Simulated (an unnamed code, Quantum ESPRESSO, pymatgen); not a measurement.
# Which functional reproduces the cell of SrVO3?

A determination of SrVO3 (doi:10.1016/S0925-8388(02)01349-X, 2003; from the Crystallography Open Database) has the symmetry Pm-3m by its coordinates and, in the standard setting, a = 3.8425 Å; the temperature isn't stated. Of 2 other database entries left by a screen for date, conditions and known doubts (one for each paper, copies merged, outliers from papers on other subjects dropped), 2 agree within 0.3 % on the edges; their volumes differ by -0.2 to -0.1 %. The calculations give a static lattice, without the thermal and zero-point expansion that the measured cell holds, so a cell somewhat smaller than measured can be the better one. How near does each level of theory come, and at what cost?

Program: the unnamed code. Level of theory: plane-wave DFT, scalar-relativistic, without spin-orbit coupling; levels PBE, LDA, PBEsol, PBE+U, PBEsol+U, r2SCAN, PBE-D3(BJ) and r2SCAN+rVV10, program as each step says. Results are calculated unless marked as measured.

## 1. Starting point

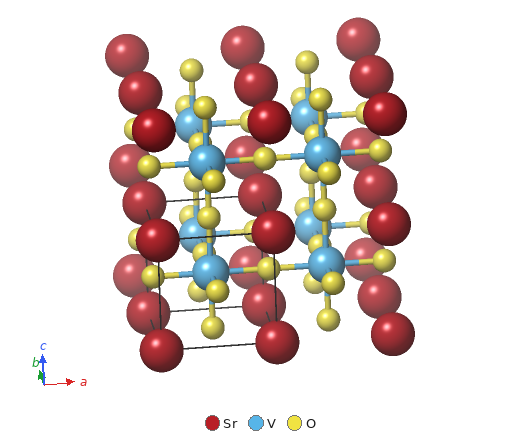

The cell as given, slightly off an axis (strontium red, vanadium blue, oxygen yellow). 2×2×2 cells are drawn. Some periodic images of atoms are drawn too.

## 2. PBE, the base run

PBE is the base level; it sets the cell against which the other runs are read. The cutoff is 420 eV.

input.yaml

```yaml
crystal:
  lattice:
    - [3.8425, 0.0, 0.0]
    - [0.0, 3.8425, 0.0]
    - [0.0, 0.0, 3.8425]
  atoms:
    - { symbol: Sr, position: [0.0, 0.0, 0.0] }
    - { symbol: V, position: [0.5, 0.5, 0.5], spin: 2.0 }
    - { symbol: O, position: [0.5, 0.0, 0.5] }
    - { symbol: O, position: [0.0, 0.5, 0.5] }
    - { symbol: O, position: [0.5, 0.5, 0.0] }
magnetization:
  spin_polarized: true
kpoints:
  mp_grid: { grid: [7, 7, 7] }
scf:
  occupations: { method: fermi_dirac, width: 0.05 }
hamiltonian:
  xc: pbe
  pseudopotentials: { kind: paw, paw: { folder: soft_1 } }
relax:
  f_tol: 0.01
  max_steps: 60
  cell: { stress_tol: 0.02 }
output:
  forces: true
  stress: true
  write_density: true
  write_potential: true
  elf: true
  volumetric_format: npy
```

Run with:

```
$ dft run input.yaml --threads 4 --pin off --max-ram 10240MiB --backend cpu --events-out ev --progress --plain --runs-dir out
```

Numbers of over 12 decimals in the logs are rounded to 6 here.

What it wrote:

```text
Engine: dft, x86_64-unknown-linux-gnu
Pseudopotentials: kind: paw
Pseudopotential: Sr, paw, valence charge 10, recommended cutoff 420 eV (normal), soft_1/Sr.paw
Pseudopotential: V, paw, valence charge 13, recommended cutoff 420 eV (normal), soft_1/V.paw
Pseudopotential: O, paw, valence charge 6, recommended cutoff 420 eV (normal), soft_1/O.paw
Functional definition: PBE
  parameter kappa = 0.804
  parameter beta = 0.066725
  exchange = pbe_x(kappa = kappa, mu = beta*pi^2/3)
  correlation = pbe_c(beta = beta)
Crystal: 5 atoms, lattice volume = 56.734 Å³
Basis set: ecut = 420 eV, 1141 PW (Γ), exchange–correlation on 54×54×54 points (8 copies of the dense FFT grid, shifted against one another)
Bands: 27, of which v1, the nominal top of the filled ones, is band 21 counted from 1 (20 counted from 0)
Symmetry: 48 space group operations
Space group: Pm-3m (ITA 221), of the structure as read, at distance tolerance 3.8e-5 Å
Magnetic group: BNS 221.92 (UNI 1594), of the structure as read, at distance tolerance 3.8e-5 Å
k-points: 20 of 343
Non-local potential: Sr, projectors of the file, l = 0: 3, l = 1: 2, l = 2: 2
Non-local potential: V, projectors of the file, l = 0: 3, l = 1: 2, l = 2: 3, l = 3: 1
Non-local potential: O, projectors of the file, l = 0: 2, l = 1: 2, l = 2: 1
PAW form: soft (Blöchl's): semilocal exchange-correlation on the pseudo side does not see the compensation charge
PAW one-centre angular grid: Sr, 110 points (default); XC on 64 Gauss nodes
PAW one-centre angular grid: V, 590 points (default); XC on 64 Gauss nodes
PAW one-centre angular grid: O, 110 points (default); XC on 64 Gauss nodes
Initial density: superposition of atomic densities (chi_scale 0.1, normalization cell, long waves kept (reshape's long-wave potential 0.00 eV rms))
Starting moments: Σ|m| = 2 μB on 1 of 5 sites
Initial wavefunctions: pseudopotential atomic-orbital guess
Functional: x = pbe(κ = 0.804, μ = 0.219515), c = pbe(β = 0.066725)
SCF iter   1: F=—  HF=-8165.578638 eV  |F-HF|=—  |Δ(HF+E_count)|=         —  Δρ=4.32e-2 (↑4.32e-2 ↓2.94e-2)  dr2=1.52e0  dr2_m=3.91e-1  M=1.000 μB ∫|m|=1.388 μB  β_m=0.30  ethr=3.10e-3  ⟨swp⟩=7.3  Hψ=5297  notcnv=0
Mixer restart at iter 1: flushing history
preconditioner: auto → Kerker (q_TF=auto, 2.585 Å⁻¹)  [metal: Δε(μ)=0.052 eV  Ē_g=13.392 eV  σ=0.050 eV  W_gap=0.24  n_scr=18 (ndim 8)  ℏωp=27.4 eV  f_vac=0.000  D(μ)=2.64/eV (n_scr^D=26)]
spin=Collinear: Kerker preconditioning applied to the charge; magnetization (m = ρ↑ − ρ↓) channel mixes plain (no charge-response kernel on spin).
SCF iter   2: F=—  HF=-8165.161462 eV  |F-HF|=—  |Δ(HF+E_count)|=   4.17e-1  Δρ=2.88e-2 (↑2.88e-2 ↓2.37e-2)  dr2=8.04e-1  dr2_m=1.92e-1  M=1.000 μB ∫|m|=1.354 μB  β_m=0.60  ethr=3.10e-3  ⟨swp⟩=2.0  Hψ=1581  notcnv=0  defer=37
SCF iter   3: F=—  HF=-8165.151001 eV  |F-HF|=—  |Δ(HF+E_count)|=   1.05e-2  Δρ=1.02e-2 (↑7.04e-3 ↓1.02e-2)  dr2=9.00e-2  dr2_m=2.25e-2  M=0.944 μB ∫|m|=1.160 μB  β_m=0.76  ethr=1.96e-3  ⟨swp⟩=2.6  Hψ=2071  notcnv=0  defer=43
SCF iter   4: F=—  HF=-8165.485954 eV  |F-HF|=—  |Δ(HF+E_count)|=         —  Δρ=3.49e-2 (↑3.45e-2 ↓3.49e-2)  dr2=1.50e-2  dr2_m=6.22e-1  M=0.095 μB ∫|m|=0.204 μB  β_m=1.00  ethr=2.19e-4  ⟨swp⟩=2.5  Hψ=2002  notcnv=0  defer=43
Mixer restart at iter 4: flushing history
SCF iter   5: F=—  HF=-8165.304509 eV  |F-HF|=—  |Δ(HF+E_count)|=   1.81e-1  Δρ=3.12e-3 (↑3.12e-3 ↓3.05e-3)  dr2=4.64e-3  dr2_m=3.60e-3  M=0.072 μB ∫|m|=0.109 μB  β_m=0.76  ethr=1.22e-4  ⟨swp⟩=2.1  Hψ=2225  notcnv=0  defer=43
SCF iter   6: F=—  HF=-8165.305068 eV  |F-HF|=—  |Δ(HF+E_count)|=   5.59e-4  Δρ=1.83e-3 (↑1.83e-3 ↓1.82e-3)  dr2=6.30e-4  dr2_m=1.59e-3  M=0.051 μB ∫|m|=0.072 μB  β_m=0.88  ethr=1.13e-5  ⟨swp⟩=2.5  Hψ=1987  notcnv=0  defer=27
SCF iter   7: F=—  HF=-8165.305788 eV  |F-HF|=—  |Δ(HF+E_count)|=   7.19e-4  Δρ=9.69e-4 (↑9.69e-4 ↓8.52e-4)  dr2=3.54e-4  dr2_m=3.16e-4  M=0.023 μB ∫|m|=0.031 μB  β_m=0.94  ethr=1.54e-6  ⟨swp⟩=2.0  Hψ=2063  notcnv=0  defer=27
SCF iter   8: F=—  HF=-8165.305750 eV  |F-HF|=—  |Δ(HF+E_count)|=   3.73e-5  Δρ=2.41e-4 (↑2.36e-4 ↓2.41e-4)  dr2=4.59e-5  dr2_m=9.76e-6  M=0.003 μB ∫|m|=0.004 μB  β_m=0.97  ethr=8.65e-7  ⟨swp⟩=2.0  Hψ=1735  notcnv=0  defer=24
SCF iter   9: F=—  HF=-8165.306927 eV  |F-HF|=—  |Δ(HF+E_count)|=   1.18e-3  Δρ=9.22e-5 (↑9.22e-5 ↓5.56e-5)  dr2=9.26e-6  dr2_m=7.08e-7  M=0.001 μB ∫|m|=0.001 μB  β_m=0.89  ethr=1.12e-7  ⟨swp⟩=2.1  Hψ=1947  notcnv=0  defer=18
SCF iter  10: F=—  HF=-8165.306923 eV  |F-HF|=—  |Δ(HF+E_count)|=   3.60e-6  Δρ=4.24e-5 (↑3.82e-5 ↓4.24e-5)  dr2=3.63e-6  dr2_m=1.22e-8  M=0.000 μB ∫|m|=0.000 μB  β_m=0.95  ethr=2.26e-8  ⟨swp⟩=2.0  Hψ=1888  notcnv=0  defer=18
SCF iter  11: F=—  HF=-8165.306924 eV  |F-HF|=—  |Δ(HF+E_count)|=   4.46e-7  Δρ=6.99e-6 (↑6.68e-6 ↓6.99e-6)  dr2=7.89e-8  dr2_m=4.76e-9  M=0.000 μB ∫|m|=0.000 μB  β_m=0.97  ethr=8.85e-9  ⟨swp⟩=2.3  Hψ=1631  notcnv=0  defer=18
SCF iter  12: F=—  HF=-8165.306924 eV  |F-HF|=—  |Δ(HF+E_count)|=   6.21e-8  Δρ=7.17e-6 (↑7.17e-6 ↓4.36e-6)  dr2=1.69e-8  dr2_m=1.52e-8  M=0.000 μB ∫|m|=0.000 μB  β_m=0.99  ethr=1.93e-10  ⟨swp⟩=2.2  Hψ=1889  notcnv=0  defer=16
SCF iter  13: F=—  HF=-8165.306924 eV  |F-HF|=—  |Δ(HF+E_count)|=   6.18e-9  Δρ=1.52e-6 (↑7.21e-7 ↓1.52e-6)  dr2=2.31e-9  dr2_m=3.48e-10  M=-0.000 μB ∫|m|=0.000 μB  β_m=0.99  ethr=4.13e-11  ⟨swp⟩=2.4  Hψ=1888  notcnv=0  defer=16
SCF iter  14: F=-8165.306924 eV  HF=-8165.306924 eV  |F-HF|=2.18e-11  |Δ(HF+E_count)|=  8.75e-10  Δρ=3.55e-7 (↑2.39e-7 ↓3.55e-7)  dr2=1.26e-10  dr2_m=2.48e-11  M=0.000 μB ∫|m|=0.000 μB  ethr=5.64e-12  ⟨swp⟩=5.3  Hψ=5729  notcnv=0
WARN: the starting moments were not kept: the SCF closed with an absolute magnetisation of 2.5e-5 μB, where they sum to 2 μB in size (1 site). That is at most 0.1 of that sum. Measured as dr2_m measures the in/out step, that magnetisation stands 4.0e-10 eV from none, at or under the dr2_threshold of 1.0e-7 eV: it is no larger than a step whose dr2_m would equal this threshold. The system may hold no moment; this SCF  [...]
SCF 1 converged in 14 iterations: F = -8165.306924 eV  dr2 = 1.26e-10
  greatest PAW one-centre occupation: 1.000 electrons in one spin orbital (limit 2), on the V atom at site 1 (counted from 0), in its partial waves of l = 0
relax step   1: F+E_penalty+E_count = -8165.30692360 eV  Δ(F+E_penalty+E_count) = +0.000e0 eV  max|allowed force component| = 2.243e-29 eV/Å  Δτ_max = 0.0000 Å  P = +2.203 GPa  Ω = 56.734 Å³  (14 SCF iters, dr2 threshold 1.00e-7 eV, accepted)
[...]
relax step   2: F+E_penalty+E_count = -8165.30966817 eV  Δ(F+E_penalty+E_count) = -2.745e-3 eV  max|allowed force component| = 1.212e-29 eV/Å  Δτ_max = 0.0000 Å  P = +0.393 GPa  Ω = 57.270 Å³  energy of the carried Pulay correction = -1.573e-3 eV  (10 SCF iters, dr2 threshold 5.00e-7 eV, accepted)
[...]
relax step   3: F+E_penalty+E_count = -8165.30947115 eV  Δ(F+E_penalty+E_count) = +1.970e-4 eV  max|allowed force component| = 1.164e-29 eV/Å  Δτ_max = 0.0000 Å  P = +0.008 GPa  Ω = 57.387 Å³  energy of the carried Pulay correction = -1.916e-3 eV  (8 SCF iters, dr2 threshold 3.86e-7 eV, accepted)
[...]
relax step   4: F+E_penalty+E_count = -8165.31158909 eV  Δ(F+E_penalty+E_count) = -2.118e-3 eV  max|allowed force component| = 7.126e-30 eV/Å  Δτ_max = 0.0000 Å  P = +0.063 GPa  Ω = 57.387 Å³  stress off target by 6.30e-2 GPa  SCF on the basis re-selected at this cell (its energy is not comparable with the rows above)  (13 SCF iters)
[...]
relax step   5: F+E_penalty+E_count = -8165.31153740 eV  Δ(F+E_penalty+E_count) = +5.169e-5 eV  max|allowed force component| = 1.310e-29 eV/Å  Δτ_max = 0.0000 Å  P = +0.001 GPa  Ω = 57.407 Å³  energy of the carried Pulay correction = -5.554e-5 eV  (8 SCF iters, dr2 threshold 9.92e-9 eV, accepted)
[...]
relax step   6: F+E_penalty+E_count = -8165.31171168 eV  Δ(F+E_penalty+E_count) = -1.743e-4 eV  max|allowed force component| = 5.759e-30 eV/Å  Δτ_max = 0.0000 Å  P = +0.002 GPa  Ω = 57.407 Å³  stress off target by 2.41e-3 GPa  SCF on the basis re-selected at this cell (its energy is not comparable with the rows above)  (9 SCF iters)
basis re-selected at this cell: Δ(F+E_penalty+E_count) = -1.743e-4 eV, ΔP = +0.001 GPa vs the last step (what re-selecting the basis moved, of the pressure what is left beyond the Pulay correction that the steps carried, after the strain that the cell walked since its last selection, with what the two solves' SCF thresholds leave and, on support functions, any second-order correction that the steps lacked; it is no m [...]
SCF converged after 9 iterations
Magnetization: -0.0000 μB (20.5000 up, 20.5000 down)
Absolute magnetization: 0.0000 μB (∫|ρ↑−ρ↓|, with the PAW one-centre terms)
Spin contamination: 0.0000 ħ² per cell (⟨S²⟩ above its minimum at these occupations)
Per-site moments (μB) at R_I (Å): [(-7.910417869345221e-11, 1.125200), (-5.3657866126251095e-8, 0.795637), (2.4077942078266487e-9, 0.795637), (2.4077939725198367e-9, 0.795637), (2.4077941506917977e-9, 0.795637)]
Free energy (F): -8165.311712 eV
Harris-Foulkes:  -8165.311712 eV  (|F-HF|=9.09e-13)
Internal energy: -8165.299834 eV  (E = F + TS)
E sigma→0 (E₀):  -8165.305773 eV
Entropy (-TS):   -0.011878 eV (-2.376 meV/atom)
Fermi energy:    12.234262 eV
--- Per-component energies (eV) ---
  E_band       = -227.994258
  E_kinetic    = 1036.216972
  E_local      = -2755.547757  (includes V_loc(G=0)·N_el)
  E_nonlocal   = 466.504576
  E_hartree    = 991.598048
  E_xc         = -508.043863
  E_vxc        = -579.150955  (∫ρ·V_xc dr)
  E_paw        = -4300.460253  (= ΣΔE_a)
  E_vpaw       = -379.216866  (= ΣTr[D̂ρ^β])
  E_aug_tail   = 0.003703  (compensation charges beyond the density's cutoff)
  E_ewald      = -3095.571258
  E_smearing   = -0.011878  (= −TS)
  E_closure    = 0.000000  (closes the sum)
  Σ components = -8165.311712   (vs F -8165.311712, Δ=0.00e0)
--- Forces (eV/Å), atoms counted from 1 ---
  atom   1  Sr    -0.00000000    -0.00000000    -0.00000000
  atom   2  V      0.00000000    -0.00000000     0.00000000
  atom   3  O      0.00000000    -0.00000000     0.00000000
  atom   4  O      0.00000000     0.00000000    -0.00000000
  atom   5  O      0.00000000     0.00000000     0.00000000
  max |Σ_I F_I| component: 2.38e-29 eV/Å
--- Stress (GPa, compression-positive) ---
        0.002405       0.000000       0.000000
        0.000000       0.002405       0.000000
        0.000000       0.000000       0.002405
  P = ⅓ Tr σ = 0.0024 GPa (0.024 kbar)
--- Band table (eV; the first three rows and the last of 40) ---
  k-point 0 ↑: bands = [... 17 lower, 9.9132, 9.9132, 9.9132, 11.3914, 11.3914, 11.3914, 13.5758, 13.5758, ... 2 higher]
  k-point 1 ↑: bands = [... 17 lower, 9.3067, 9.7626, 9.7626, 11.4128, 11.8708, 11.8708, 13.5795, 14.1948, ... 2 higher]
  k-point 2 ↑: bands = [... 17 lower, 8.5522, 9.5892, 9.5892, 11.4616, 12.6641, 12.6641, 13.5854, 15.1646, ... 2 higher]
  k-point 19 ↓: bands = [... 17 lower, 10.1316, 10.1316, 10.2214, 13.7256, 13.7373, 13.7373, 17.4203, 17.4203, ... 2 higher]
--- Relaxed structure (4 steps of the walk, 4 accepted, 2 SCFs on fresh bases) ---
  F+E_penalty+E_count = -8165.31171168 eV   max|allowed force component| = 5.759e-30 eV/Å   (the final SCF, on the basis selected at the relaxed cell)
  cell:  # Å, volume = 57.4067 Å³
    - [3.857633, 0, 0]
    - [0, 3.857633, 0]
    - [0, 0, 3.857633]
  atoms:
    - { symbol: Sr, position: [0, 0, 0] }
    - { symbol: V, position: [0.5, 0.5, 0.5] }
    - { symbol: O, position: [0.5, 0, 0.5] }
    - { symbol: O, position: [0, 0.5, 0.5] }
    - { symbol: O, position: [0.5, 0.5, 0] }
```

Elapsed: 5.4 s, on 4 threads of AMD EPYC 9R14 (Zen 4), shared host; peak memory 0.5 GiB.

Relaxation path:

| step | energy less that of the first step (eV) | largest force component (eV/Å) | pressure (GPa) | volume (Å³) |
| --- | --- | --- | --- | --- |
| 1 | 0.0000 | 0.0000 | 2.20 | 56.73 |
| 2 | -0.0027 | 0.0000 | 0.39 | 57.27 |
| 3 | -0.0025 | 0.0000 | 0.01 | 57.39 |
| 4* | -0.0047 | 0.0000 | 0.06 | 57.39 |
| 5 | -0.0046 | 0.0000 | 0.00 | 57.41 |
| 6* | -0.0048 | 0.0000 | 0.00 | 57.41 |

Relaxation steps marked * repeat the geometry before them on a plane-wave basis chosen anew for their cell, so energy and pressure can jump there.

The run keeps the 48 symmetry operations that it works with, so distortions that break them were not tested.

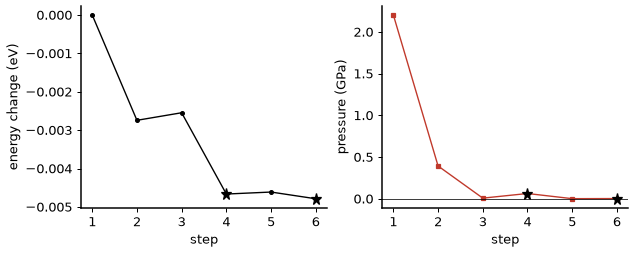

Energy and pressure along the relaxation. Stars mark steps on a basis chosen anew.

| conventional cell, symmetrised | before | after | change |
| --- | --- | --- | --- |
| a (Å) | 3.842 | 3.858 | +0.4 % |
| b (Å) | 3.842 | 3.858 | +0.4 % |
| c (Å) | 3.842 | 3.858 | +0.4 % |
| volume (Å³/atom) | 11.35 | 11.48 | +1.2 % |

Final coordinates:

```cif
data_structure
_symmetry_space_group_name_H-M 'P 1'
_symmetry_Int_Tables_number 1
_cell_length_a 3.8576
_cell_length_b 3.8576
_cell_length_c 3.8576
_cell_angle_alpha 90.000
_cell_angle_beta 90.000
_cell_angle_gamma 90.000
_cell_volume 57.41
loop_
_atom_site_label
_atom_site_type_symbol
_atom_site_fract_x
_atom_site_fract_y
_atom_site_fract_z
_atom_site_occupancy
Sr1 Sr 0.00000 0.00000 0.00000 1
V2 V 0.50000 0.50000 0.50000 1
O3 O 0.50000 0.00000 0.50000 1
O4 O 0.00000 0.50000 0.50000 1
O5 O 0.50000 0.50000 0.00000 1
```

Conventional cell: a = 3.8576 Å (+0.39 %); volume 11.481 Å³ an atom; the starting moments died out.

PBE: volume error +1.2 %.

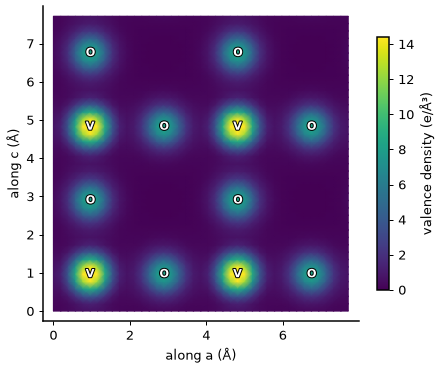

Valence density in the ac plane at fractional y = 0.500, with atoms of V and O within 0.2 Å of it. It is the smooth field of the valence electrons, not physical close to the nuclei. The map starts off the cell's origin, so that atoms lie inside it.

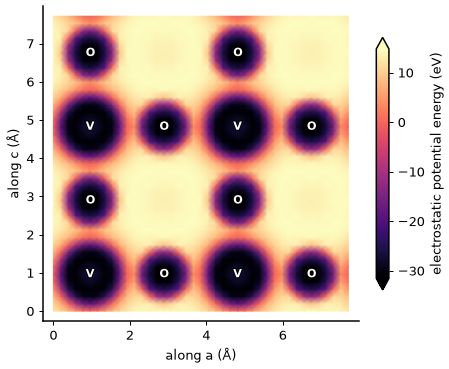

Electrostatic potential energy in the ac plane at fractional y = 0.500, with atoms of V and O within 0.2 Å of it. With pseudopotentials it is smooth inside the atoms' cores, unlike the true potential. The map starts off the cell's origin, so that atoms lie inside it.

## 3. LDA

LDA binds too strongly as a rule, so it should give a small cell.

input.yaml: that of step 2 with these lines changed.

```diff
@@ -18,4 +18,4 @@
 hamiltonian:
-  xc: pbe
-  pseudopotentials: { kind: paw, paw: { folder: soft_1 } }
+  xc: lda
+  pseudopotentials: { kind: paw, paw: { folder: soft_1 }, xc_functional: pbe }
 relax:
@@ -27,5 +27 @@
   stress: true
-  write_density: true
-  write_potential: true
-  elf: true
-  volumetric_format: npy
```

What it wrote:

```text
[...]
Crystal: 5 atoms, lattice volume = 56.734 Å³
Basis set: ecut = 420 eV, 1141 PW (Γ)
Bands: 27, of which v1, the nominal top of the filled ones, is band 21 counted from 1 (20 counted from 0)
Symmetry: 48 space group operations
[...]
k-points: 20 of 343
[...]
Starting moments: Σ|m| = 2 μB on 1 of 5 sites
[...]
--- Relaxed structure (5 steps of the walk, 5 accepted, 2 SCFs on fresh bases) ---
[...]
cell:  # Å, volume = 53.7108 Å³
    - [3.773003, 0, 0]
    - [0, 3.773003, 0]
    - [0, 0, 3.773003]
  atoms:
    - { symbol: Sr, position: [0, 0, 0] }
    - { symbol: V, position: [0.5, 0.5, 0.5] }
    - { symbol: O, position: [0.5, 0, 0.5] }
    - { symbol: O, position: [0, 0.5, 0.5] }
    - { symbol: O, position: [0.5, 0.5, 0] }
[key lines of the parts left out:]
SCF converged after 7 iterations
Magnetization: -0.0000 μB (20.5000 up, 20.5000 down)
Free energy (F): -7977.741321 eV
Fermi energy:    12.968317 eV
P = ⅓ Tr σ = -0.0052 GPa (-0.052 kbar)
```

Run time: 5.2 s. Hardware: 4 threads; peak memory 0.49 GiB; 17 s of CPU time.

The PAW files were generated with PBE; the program regenerates their frozen core and local potential for this functional.

Conventional cell: a = 3.7730 Å (-1.81 %); volume 10.742 Å³ an atom; the starting moments died out.

LDA: volume error -5.3 %, against +1.2 % for PBE; the edges move by 2.19 % at most.

## 4. PBEsol

PBEsol weakens the gradient correction of PBE to suit densely packed solids, so it should fall between LDA and PBE.

input.yaml: that of step 3 with these lines changed.

```diff
@@ -18,3 +18,3 @@
 hamiltonian:
-  xc: lda
+  xc: pbesol
   pseudopotentials: { kind: paw, paw: { folder: soft_1 }, xc_functional: pbe }
```

What it wrote:

```text
[...]
Crystal: 5 atoms, lattice volume = 56.734 Å³
Basis set: ecut = 420 eV, 1141 PW (Γ), exchange–correlation on 54×54×54 points (8 copies of the dense FFT grid, shifted against one another)
Bands: 27, of which v1, the nominal top of the filled ones, is band 21 counted from 1 (20 counted from 0)
Symmetry: 48 space group operations
[...]
--- Relaxed structure (5 steps of the walk, 5 accepted, 2 SCFs on fresh bases) ---
[...]
cell:  # Å, volume = 55.2966 Å³
    - [3.809775, 0, 0]
    - [0, 3.809775, 0]
    - [0, 0, 3.809775]
  atoms:
    - { symbol: Sr, position: [0, 0, 0] }
    - { symbol: V, position: [0.5, 0.5, 0.5] }
    - { symbol: O, position: [0.5, 0, 0.5] }
    - { symbol: O, position: [0, 0.5, 0.5] }
    - { symbol: O, position: [0.5, 0.5, 0] }
[key lines of the parts left out:]
SCF converged after 7 iterations
Magnetization: 0.0000 μB (20.5000 up, 20.5000 down)
Free energy (F): -8066.768036 eV
Fermi energy:    12.718169 eV
P = ⅓ Tr σ = -0.0023 GPa (-0.023 kbar)
```

It took 5.4 s on 4 threads; peak memory 0.49 GiB; 18 s of CPU time.

Conventional cell: a = 3.8098 Å (-0.85 %); volume 11.059 Å³ an atom; the starting moments died out.

PBEsol: volume error -2.5 %, against +1.2 % for PBE; the edges move by 1.24 % at most.

[end of part 1 of 2]

[Logs are printed without paths, hosts, clocks, repeated set-up lines and the standing remarks that a program may print on its own settings, such as how far it seeks lower states.]

[Hosts, paths, dates, database ids (printed as entryN), source tags and the programs' standing remarks are cut or masked in the printed files.]

[Quantum ESPRESSO's closing line is left out.]

[This study's Quantum ESPRESSO runs used version 7.5.]
